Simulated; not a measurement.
Molecular dynamics, with input and output: C$_{2}$H$_{6}$FNSi (part 1 of 2)

C$_{2}$H$_{6}$FNSi, SMILES CC1N[SiH]1F, computed with RKS BLYP/def2-SVP.

The geometry comes from this level: PBE0-D4/def2-TZVP. Figures and captions count atoms from 1; the log counts them from 0 in places.

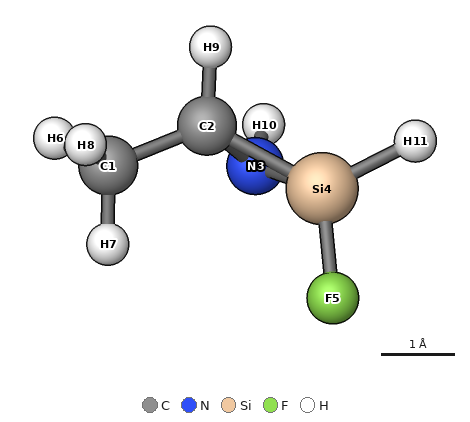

**Figure 1.** The structure as given in the input (ball-and-stick view, seen at an oblique angle; atoms are numbered from 1 in the order of the input).

## Input
```yaml
crystal:
  periodic: [false, false, false]
  atoms:
    - {symbol: C, position_ang: [-1.144523, 0.480075, 0.867641]}
    - {symbol: C, position_ang: [0.036496, -0.330138, 0.406280]}
    - {symbol: N, position_ang: [1.220740, 0.468144, -0.093342]}
    - {symbol: Si, position_ang: [0.628656, -0.538156, -1.304368]}
    - {symbol: F, position_ang: [-0.048107, 0.149051, -2.568063]}
    - {symbol: H, position_ang: [-0.932522, 0.973997, 1.821688]}
    - {symbol: H, position_ang: [-1.399867, 1.253277, 0.140797]}
    - {symbol: H, position_ang: [-2.018839, -0.161320, 1.006452]}
    - {symbol: H, position_ang: [0.297689, -1.136859, 1.096706]}
    - {symbol: H, position_ang: [2.070480, 0.507447, 0.444967]}
    - {symbol: H, position_ang: [1.355096, -1.722517, -1.798059]}
basis:
  gaussian: {orbitals: def2-SVP}
hamiltonian: {xc: {name: BLYP}}
md: {timestep: 1 fs, n_steps: 20, ensemble: nve, temperature: 300, initial_velocities: maxwell_boltzmann, seed: 439}
```

Machine: 4 threads of Arm Neoverse V1, 23 GiB of memory available, shared host.

Launched with:
```bash
dft run in.yaml --threads 4 --pin off --events-out ev --progress --plain --max-ram 10444MiB
```

## Log
```
Functional definition: BLYP
  name "BLYP"
  cite "Becke, Phys. Rev. A 38, 3098 (1988) doi:10.1103/PhysRevA.38.3098"
  cite "Lee, Yang & Parr, Phys. Rev. B 37, 785 (1988) doi:10.1103/PhysRevB.37.785"
  parameter beta = 0.0042
  parameter a = 0.04918
  parameter b = 0.132
  parameter c = 0.2533
  parameter d = 0.349
  exchange = b88_x(beta = beta)
  correlation = lyp_c(a = a, b = b, c = c, d = d)
1180 factors; their error is unknown
mean field evaluation 1: about -14232.2113 eV, gradient 8.1e1 eV
mean field evaluation 2: about -14164.4906 eV, gradient 1.7e2 eV
mean field evaluation 4: about -14246.6273 eV, gradient 2.0e1 eV
mean field evaluation 8: about -14247.3320 eV, gradient 1.2e-1 eV
mean field evaluation 16: about -14247.2559 eV, gradient 2.3e-3 eV
mean field -14247.25586563 eV, -523.5769959251 hartree, gradient 6.8e-5 eV, S^2 0.000000; 0 other end points of the search recorded, 0 dependent functions left out
the calculation of the forces begins
reference -14247.25618610 eV, -523.5770077021 hartree; 24, 24 occupied and 80, 80 virtual orbitals, 1180 factors
md step     0: t =     0.00 fs  T =   300.0 K  F+E_penalty+E_count = -14247.25586563 eV  E_kin = 0.349002 eV  conserved = -14246.90686364 eV  (28 SCF iters)
these checks for a lower state are left out or cut short: starts, cluster_reference, orbital_swaps, neighbouring_geometries, increment
1180 factors; their error is unknown
mean field -14247.21982546 eV, -523.5756714732 hartree, gradient 2.6e-5 eV, S^2 0.000000; 0 other end points of the search recorded, 0 dependent functions left out
[... from here on the field's lines of each further geometry are left out, up to the last ...]
md step     1: t =     1.00 fs  T =   271.8 K  F+E_penalty+E_count = -14247.21982546 eV  E_kin = 0.316176 eV  conserved = -14246.90364960 eV  (31 SCF iters)
md step     2: t =     2.00 fs  T =   221.8 K  F+E_penalty+E_count = -14247.15903868 eV  E_kin = 0.258015 eV  conserved = -14246.90102320 eV  (31 SCF iters)
md step     3: t =     3.00 fs  T =   181.8 K  F+E_penalty+E_count = -14247.11214840 eV  E_kin = 0.211442 eV  conserved = -14246.90070623 eV  (32 SCF iters)
md step     4: t =     4.00 fs  T =   159.7 K  F+E_penalty+E_count = -14247.08654687 eV  E_kin = 0.185741 eV  conserved = -14246.90080631 eV  (32 SCF iters)
md step     5: t =     5.00 fs  T =   154.2 K  F+E_penalty+E_count = -14247.08047072 eV  E_kin = 0.179411 eV  conserved = -14246.90106013 eV  (32 SCF iters)
md step     6: t =     6.00 fs  T =   159.4 K  F+E_penalty+E_count = -14247.08799553 eV  E_kin = 0.185403 eV  conserved = -14246.90259291 eV  (32 SCF iters)
md step     7: t =     7.00 fs  T =   157.2 K  F+E_penalty+E_count = -14247.08714243 eV  E_kin = 0.182885 eV  conserved = -14246.90425726 eV  (32 SCF iters)
md step     8: t =     8.00 fs  T =   136.3 K  F+E_penalty+E_count = -14247.06057046 eV  E_kin = 0.158523 eV  conserved = -14246.90204790 eV  (31 SCF iters)
md step     9: t =     9.00 fs  T =   127.2 K  F+E_penalty+E_count = -14247.04601060 eV  E_kin = 0.147928 eV  conserved = -14246.89808261 eV  (32 SCF iters)
md step    10: t =    10.00 fs  T =   167.9 K  F+E_penalty+E_count = -14247.09644486 eV  E_kin = 0.195381 eV  conserved = -14246.90106389 eV  (33 SCF iters)
md step    11: t =    11.00 fs  T =   227.5 K  F+E_penalty+E_count = -14247.17078512 eV  E_kin = 0.264648 eV  conserved = -14246.90613709 eV  (33 SCF iters)
md step    12: t =    12.00 fs  T =   248.9 K  F+E_penalty+E_count = -14247.19496333 eV  E_kin = 0.289497 eV  conserved = -14246.90546608 eV  (33 SCF iters)
md step    13: t =    13.00 fs  T =   230.3 K  F+E_penalty+E_count = -14247.17019643 eV  E_kin = 0.267929 eV  conserved = -14246.90226772 eV  (32 SCF iters)
md step    14: t =    14.00 fs  T =   205.6 K  F+E_penalty+E_count = -14247.13988772 eV  E_kin = 0.239200 eV  conserved = -14246.90068738 eV  (33 SCF iters)
md step    15: t =    15.00 fs  T =   196.5 K  F+E_penalty+E_count = -14247.12927825 eV  E_kin = 0.228609 eV  conserved = -14246.90066909 eV  (33 SCF iters)
md step    16: t =    16.00 fs  T =   204.8 K  F+E_penalty+E_count = -14247.13956804 eV  E_kin = 0.238194 eV  conserved = -14246.90137385 eV  (32 SCF iters)
md step    17: t =    17.00 fs  T =   219.8 K  F+E_penalty+E_count = -14247.15864607 eV  E_kin = 0.255688 eV  conserved = -14246.90295798 eV  (31 SCF iters)
md step    18: t =    18.00 fs  T =   221.8 K  F+E_penalty+E_count = -14247.16262062 eV  E_kin = 0.258058 eV  conserved = -14246.90456239 eV  (33 SCF iters)
md step    19: t =    19.00 fs  T =   197.5 K  F+E_penalty+E_count = -14247.13283651 eV  E_kin = 0.229731 eV  conserved = -14246.90310587 eV  (32 SCF iters)
the calculation of the forces begins
reference -14247.09731162 eV, -523.5711691725 hartree; 24, 24 occupied and 80, 80 virtual orbitals, 1180 factors
1180 factors; their error is unknown
mean field evaluation 192: about -14247.1781 eV, gradient 1.7e-1 eV
mean field -14247.09698986 eV, -523.5711573481 hartree, gradient 2.5e-5 eV, S^2 0.000000; 1 other end points of the search recorded, 0 dependent functions left out
the calculation of the forces begins
reference -14247.09731162 eV, -523.5711691725 hartree; 24, 24 occupied and 80, 80 virtual orbitals, 1180 factors
md step    20: t =    20.00 fs  T =   170.2 K  F+E_penalty+E_count = -14247.09698986 eV  E_kin = 0.198019 eV  conserved = -14246.89897054 eV  (31 SCF iters)
```

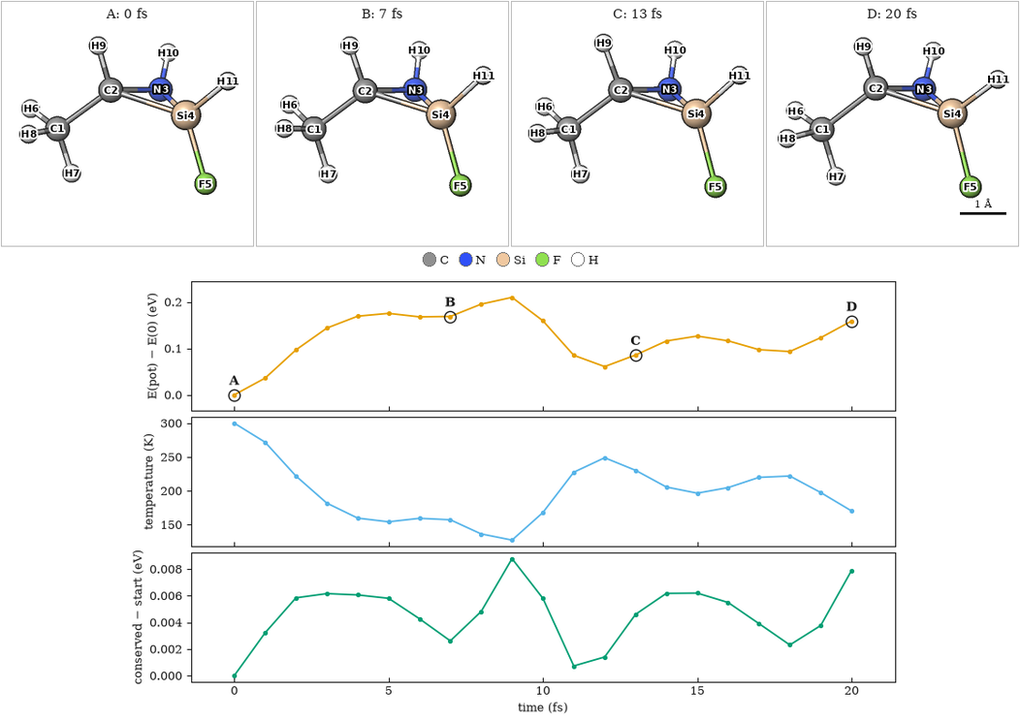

**Figure 2.** Frames of the molecular dynamics (ball-and-stick, seen at a tilt) above the curves, on which the letters mark them. The trajectory kept here has 21 frames over 20 fs. The temperature starts at 300 K, ranges from 127 to 300 K and averages 208 K over the second half. The potential energy ends 0.159 eV above its first value. The conserved quantity stays within 0.0088 eV. After an unweighted best fit of the last frame on the first, the root-mean-square displacement is 0.09 Å, and H8 has moved furthest (0.17 Å).

```
Total energy: -14247.09731162 eV, -523.5711691725 hartree
Atom 0 at    -1.157926     0.507138     0.871540 Å, force    -0.699468     0.043041     0.223249 eV/Å
Atom 1 at     0.052527    -0.368846     0.426149 Å, force    -1.263268     2.491196    -1.145585 eV/Å
Atom 2 at     1.227197     0.513145    -0.037922 Å, force    -0.876440    -0.926608    -1.276701 eV/Å
Atom 3 at     0.656498    -0.588223    -1.312828 Å, force    -0.232292     1.633758    -0.339303 eV/Å
Atom 4 at    -0.091411     0.185571    -2.610770 Å, force     0.628645    -0.711620     0.919557 eV/Å
Atom 5 at    -0.928426     1.076800     1.823856 Å, force     0.074937    -0.280071    -0.594995 eV/Å
Atom 6 at    -1.471151     1.246888     0.093369 Å, force     0.516071    -0.064994     0.166434 eV/Å
Atom 7 at    -2.138487    -0.018857     1.080456 Å, force     0.774259    -0.309046    -0.053529 eV/Å
Atom 8 at     0.262086    -1.162686     1.072214 Å, force     0.584905    -1.722805     1.672007 eV/Å
Atom 9 at     2.100735     0.509284     0.470430 Å, force     0.559387    -0.123857     0.451904 eV/Å
Atom 10 at     1.466663    -1.717318    -1.840476 Å, force    -0.066737    -0.028993    -0.023038 eV/Å
Dipole moment:     0.221368    -0.361161     0.285876 e Å
```

## Trajectory as extended XYZ (Å, eV, eV/Å), 21 frames, from step=0 to step=20
```
11
Properties=species:S:1:pos:R:3:forces:R:3 step=0 time_fs=0.0 energy=-14247.25587 temperature=300.0
C    -1.1445    0.4801    0.8676   -0.0330  -0.0607  -0.0073
C     0.0365   -0.3301    0.4063   -0.1583   0.0274   0.2167
N     1.2207    0.4681   -0.0933    0.1384   0.6485   0.1457
Si    0.6287   -0.5382   -1.3044    0.4798  -1.1844   0.0641
F    -0.0481    0.1491   -2.5681   -0.7190   0.7578  -1.4117
H    -0.9325    0.9740    1.8217    0.0772   0.2714   0.4987
H    -1.3999    1.2533    0.1408   -0.1602   0.4069  -0.3327
H    -2.0188   -0.1613    1.0065   -0.4794  -0.3027   0.1030
H     0.2977   -1.1369    1.0967    0.1024  -0.4666   0.4086
H     2.0705    0.5074    0.4450    0.6344   0.1292   0.4055
H     1.3551   -1.7225   -1.7981    0.1176  -0.2269  -0.0905
11
Properties=species:S:1:pos:R:3:forces:R:3 step=1 time_fs=1.0 energy=-14247.21983 temperature=271.8
C    -1.1417    0.4794    0.8631    0.2539  -0.0461  -0.0282
C     0.0309   -0.3271    0.4030    0.4227  -0.9324   0.9251
N     1.2191    0.4682   -0.0931    0.0201   0.6815   0.1604
Si    0.6292   -0.5392   -1.3028    0.3966  -1.1201  -0.0516
F    -0.0504    0.1511   -2.5691   -0.6203   0.6544  -1.2743
H    -0.9092    0.9641    1.8072    0.0719   0.4046   0.7851
H    -1.3813    1.2597    0.1469   -0.3248   0.4786  -0.4756
H    -1.9875   -0.1787    1.0115   -0.8878  -0.3899   0.1283
H     0.3066   -1.1511    1.1356   -0.2191   0.4012  -0.4413
H     2.0582    0.4995    0.4572    0.7555   0.1500   0.4338
H     1.3695   -1.7171   -1.7785    0.1311  -0.2819  -0.1618
11
Properties=species:S:1:pos:R:3:forces:R:3 step=2 time_fs=2.0 energy=-14247.15904 temperature=221.8
C    -1.1386    0.4786    0.8585    0.2705   0.0732   0.0846
C     0.0257   -0.3248    0.4004    0.9004  -1.5479   1.3608
N     1.2174    0.4687   -0.0928    0.2168   0.7126   0.3878
Si    0.6298   -0.5407   -1.3013    0.3337  -1.0755  -0.2004
F    -0.0530    0.1535   -2.5708   -0.5068   0.5356  -1.1089
H    -0.8851    0.9581    1.8002    0.0035   0.4063   0.8061
H    -1.3658    1.2706    0.1485   -0.4228   0.3745  -0.4465
H    -1.9647   -0.1997    1.0177   -1.0194  -0.2818   0.1173
H     0.3135   -1.1615    1.1703   -0.4378   0.9390  -1.0311
H     2.0531    0.4929    0.4736    0.5463   0.1536   0.2428
H     1.3852   -1.7144   -1.7605    0.1156  -0.2897  -0.2125
11
Properties=species:S:1:pos:R:3:forces:R:3 step=3 time_fs=3.0 energy=-14247.11215 temperature=181.8
C    -1.1353    0.4780    0.8539    0.0386   0.2480   0.3416
C     0.0211   -0.3238    0.3990    1.2454  -1.8417   1.5289
N     1.2159    0.4697   -0.0922    0.5878   0.7294   0.7302
Si    0.6306   -0.5425   -1.2998    0.2989  -1.0443  -0.3670
F    -0.0558    0.1562   -2.5731   -0.3843   0.4057  -0.9230
H    -0.8610    0.9559    1.8010   -0.1362   0.2861   0.5687
H    -1.3544    1.2852    0.1458   -0.4562   0.1186  -0.2696
H    -1.9517   -0.2235    1.0251   -0.8698   0.0339   0.0606
H     0.3162   -1.1630    1.1951   -0.5455   1.1641  -1.3454
H     2.0533    0.4879    0.4923    0.1521   0.1489  -0.0829
H     1.4020   -1.7145   -1.7445    0.0692  -0.2487  -0.2420
11
Properties=species:S:1:pos:R:3:forces:R:3 step=4 time_fs=4.0 energy=-14247.08655 temperature=159.7
C    -1.1320    0.4775    0.8496   -0.3153   0.4253   0.6727
C     0.0176   -0.3242    0.3987    1.4497  -1.8698   1.4759
N     1.2147    0.4712   -0.0911    0.9229   0.7191   1.0293
Si    0.6315   -0.5447   -1.2984    0.2925  -1.0093  -0.5298
F    -0.0589    0.1591   -2.5759   -0.2581   0.2694  -0.7238
H    -0.8382    0.9565    1.8072   -0.3156   0.1069   0.1924
H    -1.3473    1.3008    0.1405   -0.4439  -0.2013  -0.0263
H    -1.9470   -0.2470    1.0330   -0.5618   0.4546  -0.0255
H     0.3136   -1.1533    1.2070   -0.5517   1.1319  -1.4138
H     2.0549    0.4842    0.5102   -0.2161   0.1416  -0.3974
H     1.4195   -1.7169   -1.7309   -0.0025  -0.1684  -0.2538
11
Properties=species:S:1:pos:R:3:forces:R:3 step=5 time_fs=5.0 energy=-14247.08047 temperature=154.2
C    -1.1289    0.4774    0.8459   -0.6574   0.5670   0.9810
C     0.0153   -0.3261    0.3997    1.4990  -1.6371   1.2038
N     1.2143    0.4732   -0.0893    1.0757   0.6741   1.1659
Si    0.6324   -0.5472   -1.2973    0.3074  -0.9508  -0.6677
F    -0.0621    0.1621   -2.5790   -0.1326   0.1315  -0.5180
H    -0.8185    0.9582    1.8152   -0.4862  -0.0601  -0.1781
H    -1.3445    1.3146    0.1350   -0.4079  -0.4874   0.1964
H    -1.9476   -0.2661    1.0407   -0.2430   0.8425  -0.1120
H     0.3058   -1.1327    1.2054   -0.4541   0.8533  -1.2296
H     2.0544    0.4819    0.5243   -0.4126   0.1326  -0.5879
H     1.4369   -1.7210   -1.7196   -0.0882  -0.0656  -0.2537
11
Properties=species:S:1:pos:R:3:forces:R:3 step=6 time_fs=6.0 energy=-14247.08800 temperature=159.4
C    -1.1264    0.4777    0.8430   -0.9058   0.6454   1.1994
C     0.0141   -0.3294    0.4016    1.3732  -1.0966   0.6591
N     1.2145    0.4757   -0.0866    0.9879   0.5919   1.0896
Si    0.6335   -0.5501   -1.2963    0.3326  -0.8536  -0.7668
F    -0.0653    0.1652   -2.5824   -0.0112  -0.0041  -0.3117
H    -0.8034    0.9592    1.8215   -0.6084  -0.1682  -0.4422
H    -1.3456    1.3237    0.1313   -0.3650  -0.6699   0.3384
H    -1.9506   -0.2771    1.0473   -0.0103   1.1011  -0.1751
H     0.2936   -1.1040    1.1920   -0.2377   0.2929  -0.7408
H     2.0500    0.4809    0.5328   -0.3805   0.1209  -0.6020
H     1.4535   -1.7256   -1.7108   -0.1745   0.0401  -0.2480
```

The run behind this (11 atoms in its input) took 22 s of wall time on 4 threads of Arm Neoverse V1. The machine was shared, so the time is rough. The program was a development build.
